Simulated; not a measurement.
# Angle-resolved view of the (210) face of CsCl-type CaCd (slab Ca6Cd5), part 2 of 3

How far below the vacuum do the levels of the (210) face of CsCl-type CaCd (slab Ca6Cd5) lie, and where along the normal do they sit?

DFT, PBEsol, plane-wave PAW, default files, scalar-relativistic (the session's first sound run).

So far, work function, upper face (eV): step 3 (relaxation) 2.87.

## Step 4: Layer-resolved bands, DOS and potential

This is the main run. States are solved along the surface zone's path and weighed by where they lie along the normal, since photoemission sees the top layers.

Contents of input.yaml:

```yaml
crystal:
  lattice:
    - [3.80926031, 0.0, 0.0]
    - [0.0, 8.5177649972, 0.0]
    - [0.0, 0.0, 21.5177649972]
  atoms:
    - { symbol: Ca, position: [1.0, 0.2990869804, 0.6896718628] }
    - { symbol: Cd, position: [0.5, 0.0097838688, 0.6494781951] }
    - { symbol: Ca, position: [1.0, 0.7077336244, 0.6176199323] }
    - { symbol: Cd, position: [0.5, 0.408760851, 0.579169607] }
    - { symbol: Ca, position: [1.0, 0.108760851, 0.539584804] }
    - { symbol: Cd, position: [0.5, 0.808760851, 0.5] }
    - { symbol: Ca, position: [1.0, 0.508760851, 0.460415196] }
    - { symbol: Cd, position: [0.5, 0.208760851, 0.420830393] }
    - { symbol: Ca, position: [1.0, 0.9097880776, 0.3823800677] }
    - { symbol: Cd, position: [0.5, 0.6077378332, 0.3505218049] }
    - { symbol: Ca, position: [1.0, 0.3184347216, 0.3103281372] }
kpoints:
  mp_grid: { grid: [10, 6, 1] }
scf:
  occupations: { method: fermi_dirac, width: 0.05 }
  n_extra_bands: 20
hamiltonian:
  xc: pbesol
  pseudopotentials: { kind: paw }
output:
  forces: true
  write_potential: true
  volumetric_format: []
  dos:
    projected: true
    de: 0.05
    e_range: [-30, 12]
    method: { smearing: { sigma: 0.15, scheme: gaussian } }
  eigenstates:
    kpoints:
      - [0.5, 0.0, 0.0]
      - [0.45833333, 0.0, 0.0]
      - [0.41666667, 0.0, 0.0]
      - [0.375, 0.0, 0.0]
      - [0.33333333, 0.0, 0.0]
      - [0.29166667, 0.0, 0.0]
      # [... 28 more points ...]
      - [0.5, 0.16666667, 0.0]
      - [0.5, 0.08333333, 0.0]
    e_range: [-8.0, 4.0]
    unfold:
      supercell_matrix: [[1, 0, 0], [0, 1, 0], [0, 0, 1]]
      layers:
        axis: 3
        edges: [0.124435, 0.430727, 0.430827, 0.569172, 0.569272, 0.875564]
```

Started as:

```sh
$ dft run input.yaml --threads 4 --pin off --max-ram 14336MiB --backend cpu --events-out ev --progress --plain --runs-dir out
```

Numbers of over 12 decimals in the logs are rounded to 6 here.

The log of the run:

```text
[...]
Crystal: 11 atoms, lattice volume = 698.174 Å³
Basis set: ecut = 420 eV, 13703 PW (Γ), exchange–correlation on 54×120×288 points (8 copies of the dense FFT grid, shifted against one another)
Bands: 100, of which v1, the nominal top of the filled ones, is band 80 counted from 1 (79 counted from 0)
Symmetry: 4 space group operations
[...]
k-points: 24 of 60
[...]
SCF iter   1: F=—  HF=-51683.688725 eV  |F-HF|=—  |Δ(HF+E_count)|=         —  Δρ=2.83e-3  dr2=1.52e-1  ethr=1.77e-3  ⟨swp⟩=12.2  Hψ=12056  notcnv=0  defer=63
[...]
SCF iter   8: F=-51683.659120 eV  HF=-51683.659120 eV  |F-HF|=2.25e-8  |Δ(HF+E_count)|=   3.77e-8  Δρ=3.44e-6  dr2=9.75e-8  ethr=6.25e-11  ⟨swp⟩=21.8  Hψ=19184  notcnv=0
SCF 1 converged in 8 iterations: F = -51683.659120 eV  dr2 = 9.75e-8
[...]
SCF converged after 8 iterations
Free energy (F): -51683.659120 eV
[...]
Internal energy: -51683.602303 eV  (E = F + TS)
E sigma→0 (E₀):  -51683.630712 eV
Entropy (-TS):   -0.056817 eV (-5.165 meV/atom)
Fermi energy:    2.514753 eV
[...]
--- Forces (eV/Å), atoms counted from 1 ---
  atom   1  Ca    -0.00000000    -0.00729880    -0.01140290
  atom   2  Cd     0.00000000     0.00673154     0.00293292
  atom   3  Ca    -0.00000000    -0.00287427    -0.01080840
  atom   4  Cd    -0.00000000     0.05342467     0.02411877
  atom   5  Ca    -0.00000000    -0.05083409    -0.22234560
  atom   6  Cd     0.00000000     0.00000000     0.00000000
  atom   7  Ca     0.00000000     0.05083409     0.22234560
  atom   8  Cd     0.00000000    -0.05342467    -0.02411877
  atom   9  Ca     0.00000000     0.00287427     0.01080840
  atom  10  Cd    -0.00000000    -0.00673154    -0.00293292
  atom  11  Ca     0.00000000     0.00729880     0.01140290
  max |Σ_I F_I| component: 6.94e-18 eV/Å
--- Band table (eV; the first three rows and the last of 24) ---
  k-point 0: bands = [... 76 lower, 1.1377, 1.4820, 1.9460, 2.6889, 3.1364, 3.1703, 3.5747, 3.7259, ... 16 higher]
  k-point 1: bands = [... 76 lower, 1.2890, 1.4684, 2.1427, 2.6557, 2.9355, 3.2601, 3.4925, 3.5734, ... 16 higher]
  k-point 2: bands = [... 76 lower, 1.5589, 1.8544, 2.1244, 2.5752, 2.8020, 3.1460, 3.1634, 3.4967, ... 16 higher]
  k-point 23: bands = [... 76 lower, 1.3993, 1.5994, 1.9704, 2.0019, 2.2776, 2.5980, 2.6440, 3.2750, ... 16 higher]
```

The job ended after 75 s (4 threads of Arm Neoverse V1, shared host; peak memory 2.6 GiB; 4.9 min of CPU time).

This step gave:

```yaml
free_energy: -51683.6591 eV
energy_at_zero_smearing: -51683.6307 eV
smearing_term_ts: 0.05682 eV
fermi_energy: 2.515 eV
zero_of_energy: Fermi level
share_of_occupied_states_in_no_projected_shell: 0.0582 of the occupied states in the window
dos_at_the_fermi_level: 7.038 states/eV/cell
work_function_upper_face: 2.877 eV
work_function_lower_face: 2.877 eV
```

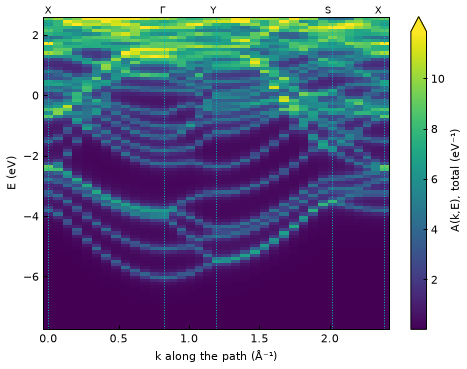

A(k,E), total over k along the path and E. Zero: Fermi level.

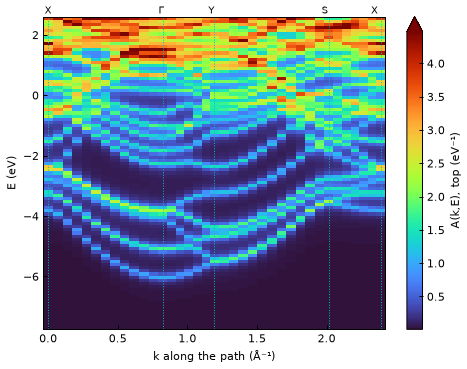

A(k,E), top over k along the path and E. Zero: Fermi level.

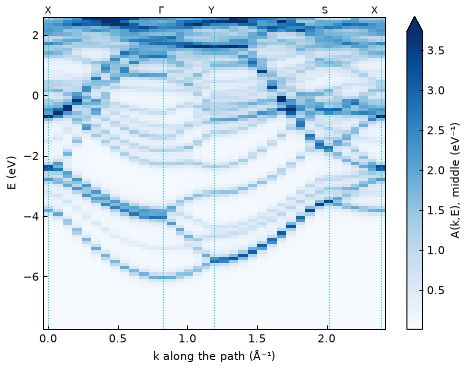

A(k,E), middle over k along the path and E. Zero: Fermi level.

Peaks of A(k,E) at the labelled points: for each region the eleven nearest the zero at most, each over 6 % of that point's highest, and the highest may be left out; weight and spread sum the levels within three half widths or 0.3 eV, so near peaks share levels. Peaks of the spectral function, the first 40 of 132 rows:

```
point  weight on  E (eV)  A (1/eV)  weight near the peak  rms spread of levels (eV)
    X      total    -1.5     4.295                     1                          0
    X      total   -0.68     8.878                     4                      0.117
    X      total   -0.46     8.957                     5                      0.179
    X      total   -0.22     5.397                     3                      0.118
    X      total    0.18     5.461                     3                      0.112
    X      total     0.4     7.846                     3                      0.112
    X      total    0.76     4.911                     1                          0
    X      total    1.42      10.7                     5                      0.144
    X      total     1.7     11.97                     5                      0.136
    X      total    2.12     8.731                     4                      0.132
    X      total     2.4     7.394                     5                      0.178
    X        top   -2.42     3.721                 0.955                      0.017
    X        top    -1.5     1.827                 0.433                          0
    X        top   -0.68     2.477                 1.267                      0.111
    X        top   -0.46      3.26                 1.616                      0.171
    X        top   -0.22     1.894                 1.099                      0.118
    X        top    0.18     1.855                 1.163                      0.106
    X        top     0.4     3.272                 1.163                      0.106
    X        top    0.76     2.205                 0.462                          0
    X        top    1.42     4.415                 1.971                       0.14
    X        top     1.7     4.732                 2.067                      0.138
    X        top    2.12     3.214                 1.359                      0.124
    X     middle    -1.5      0.64                 0.133                          0
    X     middle    -0.7     3.984                 1.464                      0.116
    X     middle   -0.46     2.431                 1.765                      0.184
    X     middle   -0.22     1.607                 0.802                      0.118
    X     middle    0.18     1.749                 0.673                      0.122
    X     middle    0.42     1.321                 0.673                      0.122
    X     middle    0.76     0.498                 0.075                          0
    X     middle    1.36     1.871                 0.572                      0.052
    X     middle     1.7     2.491                 0.858                      0.125
    X     middle    2.12     2.287                 1.277                      0.142
    X     middle     2.2     2.168                 1.277                      0.142
    Γ      total   -1.84     4.342                     1                          0
    Γ      total   -1.38     4.442                     1                          0
    Γ      total   -1.04      4.43                     1                          0
    Γ      total   -0.56      4.28                     1                          0
    Γ      total    0.18     4.486                     1                          0
    Γ      total    0.64     8.308                     2                      0.017
    Γ      total    1.08     6.554                     4                      0.107
```

The DOS has structure finer than the step of the table below, so its rows give means over 2.5 eV, whole bins alone (the curve runs from -25.1 to 2.27 eV). Peaks (eV: height): total -23.02: 37.4, -22.62: 40.2, -22.23: 42.0, -8.53: 126; Cd 4d -8.53: 125; Cd 5s -3.62: 3.45, -0.42: 0.856; Ca 4s -5.03: 1.14, -2.23: 1.74, -1.73: 2.37, -0.93: 3.16.

* holds the states left over by the projection beside any projected weight of its own, shared among the starred shells. Table of DOS by E, zero at the Fermi level; means over each step; 7 of 8 lines; values in states/eV/cell:

```
E (eV)  total    Cd 4d    Cd 5s    Ca 4s   Ca 3d*  Cd 5p*    Ca 4p
 -22.5   14.4  0.00585   0.0253   0.0146        0  8.3e-5        0
 -20.0      0        0        0        0        0       0        0
 -17.5      0        0        0        0        0       0        0
 -15.0      0        0        0        0        0       0        0
 -12.5      0        0        0        0        0       0        0
 -10.0   1.46     1.45  0.00109  0.00442  0.00115  9.6e-4   5.5e-4
  -7.5   18.5     18.5   0.0211   0.0289   0.0129  0.0108  0.00584
  -5.0   2.16   0.0140     1.38    0.701   0.0217  0.0201   0.0222
  -2.5   2.99   0.0172     1.60    0.993    0.200   0.170   0.0122
   0.0   8.34   0.0210    0.467     1.72     3.34    2.78  0.00496
```

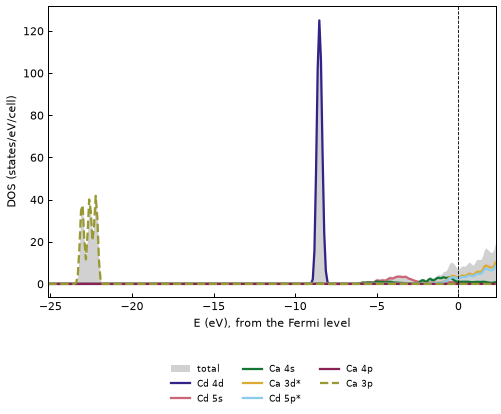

DOS against E.

Simulated valence spectra by photon energy, shown to 13 eV, since a deeper line would dwarf them at some energies; the 100 % can be that line's tail at the edge; this run's widths, added to any smearing of the DOS itself: Gaussian 0.45 eV, Lorentzian 0.2 eV. Intensity against binding energy, zero at the Fermi level; values in % of the maximum within 13 eV:

| binding energy (eV) | 21.2 eV | 100 eV | 600 eV | 1486.7 eV | 5950 eV |
| --- | --- | --- | --- | --- | --- |
| 0 | 10.8 | 11.1 | 0.345 | 0.359 | 1.14 |
| 2 | 2.06 | 2.82 | 0.324 | 0.431 | 1.58 |
| 4 | 0.829 | 2.07 | 0.597 | 0.892 | 3.98 |
| 6 | 0.525 | 0.721 | 0.507 | 0.558 | 1.05 |
| 8 | 22.9 | 20.1 | 23.6 | 24.3 | 24.7 |
| 10 | 1.34 | 1.42 | 1.33 | 1.32 | 1.32 |
| 12 | - | 0.295 | 0.233 | 0.230 | 0.234 |

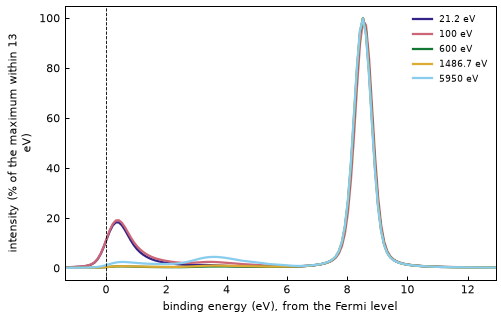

Intensity, plotted against binding energy.

Maxima picked by a test of local sharpness, so broad peaks and shoulders can be missing; peaks within 0.45 eV of a curve's cut are left out. Valence peaks, by row:

```csv
photon energy (eV),binding energy (eV),height (% of the maximum within 13 eV),main shell,its share (%)
21.2,8.55,100,Cd 4d,99.67
21.2,0.35,18.39,Ca 3d*,94.54
100,23.05,225.8,Ca 3p,99.98
100,8.55,100,Cd 4d,99.58
100,0.4,19.21,Ca 3d*,90.89
600,22.95,26.38,Ca 3p,99.88
600,8.55,100,Cd 4d,99.97
1487,22.55,19.22,Ca 3p,99.77
1487,8.5,100,Cd 4d,99.96
5950,22.5,19.51,Ca 3p,99.45
5950,8.5,100,Cd 4d,99.84
5950,3.6,4.434,Cd 5s,91.3
```

The planar mean, electrostatic potential oscillates, so the rows of the table below give means over windows of 2 Å about each position, cut where the curve ends. Its maxima inside the range that stand out by 2 % of the span (Å: eV): 7.3: -4.16, 9.1: -3.54, 10.8: -3.36, 12.4: -3.54, 14.2: -4.16. Its minima: 7.0: -4.34, 8.2: -5.43, 9.9: -4.51, 11.7: -4.51, 13.3: -5.43, 14.5: -4.34.

From the Fermi level. Planar mean, electrostatic potential against z; means over each step:

```
z (Å)  planar mean, electrostatic potential (eV)
    0                                       2.88
    2                                       2.87
    4                                       2.76
    6                                     -0.435
    8                                      -4.60
   10                                      -3.92
   12                                      -4.08
   14                                      -4.52
   16                                       1.10
   18                                       2.83
   20                                       2.88
```

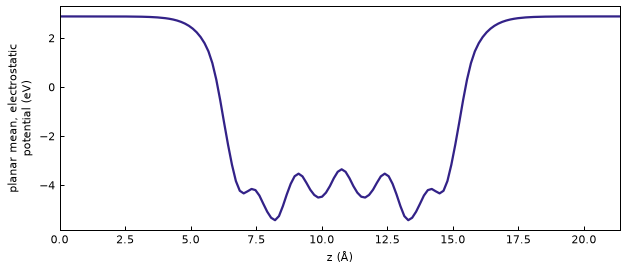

Planar mean, electrostatic potential, plotted against z.

The broadened DOS, unweighted empty DOS by E, zero at the Fermi level; read off at these points:

```
E (eV)  broadened DOS, unweighted empty DOS (states/eV/cell)
 -0.93                                                8.8e-5
 -0.62                                                0.0157
 -0.33                                                 0.517
 -0.03                                                  3.60
  0.28                                                  7.65
  0.47                                                  8.95
  0.78                                                  9.72
  1.07                                                  10.8
  1.38                                                  12.9
  1.68                                                  15.3
```

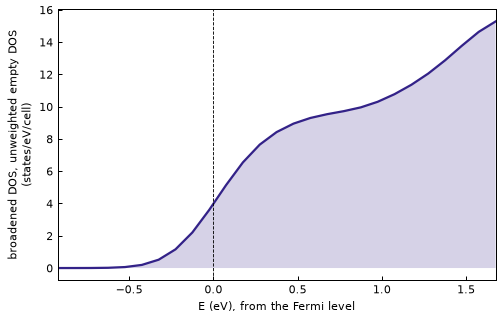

Broadened DOS, unweighted empty DOS, plotted against E.

The spectra weight each projected shell by its atomic cross section (Dirac–Hartree–Slater) and angular factor, for unpolarised light with the analyser at 54.7° from the beam. Broadening, on top of any smearing of the DOS itself: a Gaussian of 0.45 eV and a Lorentzian of 0.2 eV plus 0 times the binding energy (full widths), Fermi edge at 300 K. Each atom is damped by exp[−depth/(λ cos θ)], θ = 75° from the normal, λ from the universal curve. Curves are cut 10 eV under the photon energy, above any shell that the free atom's threshold puts out of reach, or at the lower edge of the window: 11.2 eV at 21.2 eV, 25.1 eV at 100 eV, 25.1 eV at 600 eV, 25.1 eV at 1486.7 eV and 25.1 eV at 5950 eV. A star in tables and legends marks shells that hold the states left over by the projection (5.8 % of the filled ones), a stand-in for orbitals that the files don't project on. Dipole terms alone, which is rough above 3 keV; no background, satellites or final-state effects.

Share of each shell in the spectrum's area (%), by photon energy:

| shell | 21.2 eV | 100 eV | 600 eV | 1486.7 eV | 5950 eV |
| --- | --- | --- | --- | --- | --- |
| Ca 4s | 1.2 | 1.2 | 0.5 | 0.7 | 2.1 |
| Ca 3p | 0.0 | 67.5 | 30.2 | 24.4 | 21.9 |
| Cd 5s | 0.1 | 0.9 | 0.9 | 1.7 | 9.0 |
| Cd 4d | 76.9 | 23.7 | 68.0 | 72.9 | 66.3 |
| Ca 3d* | 21.1 | 6.6 | 0.2 | 0.1 | 0.0 |

Cross sections used, in Mb an electron:

```csv
shell,21.2 eV,100 eV,600 eV,1486.7 eV,5950 eV
Ca 4s,0.084,0.018,9.9e-4,1.7e-4,6.9e-6
Ca 3p,-,0.22,0.012,0.0011,1.5e-5
Cd 5s,0.0084,0.020,0.0017,3.6e-4,2.6e-5
Cd 4d,0.96,0.086,0.022,0.0026,3.2e-5
Ca 3d*,3.3,0.23,9.2e-4,3.2e-5,9.2e-8
```

Regions along c: top from 12.2 to 18.8 Å, middle from 9.3 to 12.2 Å. The top region's edge passes close to a layer, so the weights are only a guide.

States with weight above 0.08 nearest the zero at X of the zone, within the window kept, -6.0 to 2.6 eV (levels that the program groups as degenerate share a row):

| E (eV) | weight, total | weight, top | weight, middle |
| --- | --- | --- | --- |
| -0.70 | 1.00 | 0.15 | 0.69 |
| -0.67 | 1.00 | 0.36 | 0.27 |
| -0.48 | 1.00 | 0.41 | 0.18 |
| -0.44 | 1.00 | 0.34 | 0.32 |
| -0.21 | 1.00 | 0.35 | 0.30 |
| 0.18 | 1.00 | 0.32 | 0.37 |
| 0.38 | 1.00 | 0.45 | 0.11 |
| 0.44 | 1.00 | 0.40 | 0.20 |
| 0.76 | 1.00 | 0.46 | 0.07 |
| 1.34 | 1.00 | 0.35 | 0.29 |

States with weight above 0.08 nearest the zero at Γ of the zone, within the window kept, -6.0 to 2.6 eV (levels that the program groups as degenerate share a row):

| E (eV) | weight, total | weight, top | weight, middle |
| --- | --- | --- | --- |
| -1.38 | 1.00 | 0.34 | 0.31 |
| -1.03 | 1.00 | 0.41 | 0.17 |
| -0.57 | 1.00 | 0.39 | 0.22 |
| 0.17 | 1.00 | 0.41 | 0.17 |
| 0.62 | 1.00 | 0.38 | 0.23 |
| 0.66 | 1.00 | 0.36 | 0.28 |
| 1.06 | 1.00 | 0.39 | 0.19 |
| 1.21 | 1.00 | 0.46 | 0.08 |
| 1.31 | 1.00 | 0.43 | 0.14 |
| 1.33 | 1.00 | 0.27 | 0.47 |

States with weight above 0.08 nearest the zero at Y of the zone, within the window kept, -6.0 to 2.6 eV (levels that the program groups as degenerate share a row):

| E (eV) | weight, total | weight, top | weight, middle |
| --- | --- | --- | --- |
| -1.25 | 1.00 | 0.37 | 0.26 |
| -0.83 | 1.00 | 0.25 | 0.50 |
| -0.53 | 1.00 | 0.37 | 0.26 |
| -0.32 | 1.00 | 0.37 | 0.26 |
| -0.09 | 1.00 | 0.41 | 0.17 |
| 0.07 | 1.00 | 0.43 | 0.14 |
| 0.45 | 1.00 | 0.42 | 0.15 |
| 0.83 | 1.00 | 0.46 | 0.07 |
| 0.96 | 1.00 | 0.37 | 0.27 |
| 1.06 | 1.00 | 0.39 | 0.21 |

States with weight above 0.08 nearest the zero at S of the zone, within the window kept, -6.0 to 2.6 eV (levels that the program groups as degenerate share a row):

```
E (eV)  weight, total  weight, top  weight, middle
 -1.11           1.00         0.39            0.23
 -0.92           1.00         0.45            0.10
 -0.54           1.00         0.28            0.44
 -0.51           1.00         0.28            0.45
 -0.24           1.00         0.34            0.32
  0.08           1.00         0.41            0.18
  0.13           1.00         0.36            0.28
  0.76           1.00         0.46            0.07
  1.04           1.00         0.38            0.24
  1.04           1.00         0.39            0.23
```

The largest force component on a free atom is 0.011 eV/Å, so the atoms are at rest for these settings too. At the Fermi level the DOS is 7.04 states/eV a cell.

[end of part 2 of 3]

[Logs are printed without paths, hosts, clocks, repeated set-up lines and the standing remarks that a program may print on its own settings, such as how far it seeks lower states.]

[Hosts, paths, dates, database ids (printed as entryN), source tags and the programs' standing remarks are cut or masked in the printed files.]

[Maps of the electrostatic potential energy from the program leave out the sawtooth potential of an applied field or a dipole correction, so their vacuum need not be flat; work functions include it.]
